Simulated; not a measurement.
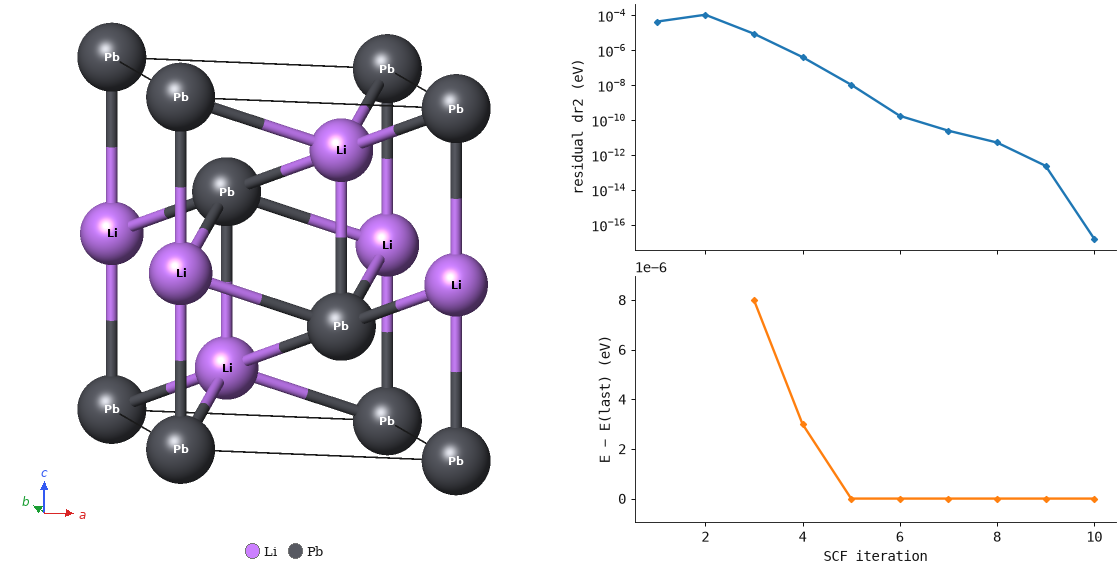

Beside the plot: the structure in its conventional cell.

The plot shows the SCF iterations of a calculation: density residual dr2, Harris–Foulkes energy less its last value. The starting density is a sum of atomic densities corrected by a trained network, so the first residual is already small. The first two energies lie far off the scale and aren't drawn.

LiPb (2 atoms in the cell), run with an electronic-structure code.

```
crystal:
  lattice:
    - [2.493500184863, 1.439623002938, 2.062669918012]
    - [-2.493500184863, 1.439623002938, 2.062669918012]
    - [0.0, -2.879246005926, 2.062669917977]
  atoms:
    - { symbol: Li, position: [0.5, 0.5, 0.5] }
    - { symbol: Pb, position: [0.0, 0.0, 0.0] }
basis:
  ecutwfc: 420
  ecutrho_ratio: 4
kpoints:
  mp_grid: { grid: [10, 10, 10] }
hamiltonian:
  xc: pbe
scf:
  occupations: { method: gaussian, width: 0.05 }
  convergence: { dr2_threshold: 1.0e-14 }
  max_iter: 60
output:
  forces: true
  stress: true
```

Launched with:
```bash
dft run input.yaml --threads 4 --pin off --max-ram 9216MiB --backend cpu --events-out ev --progress --plain --runs-dir out
```

Q: Was self-consistency reached?

A: It converged, after 10 iterations. The residual comes down, with one marked jump up, by a factor of about 2, at step 2.

Q: Is anything amiss with this input?

A: The input holds an odd setting (a threshold meant to be out of reach), but it does no harm here: the energy lies within 1 meV per atom of a run with usual settings.

Time and hardware: of two timed runs behind this (inputs of 2 atoms), the shorter took 1.2 s of wall time and the longer 4.4 s, on 4 threads of Intel Xeon Platinum 8259CL (Skylake/Cascade Lake). Among them: PBE single point, 4.4 s. The hosts were shared, so the times are rough. The program was a development build.
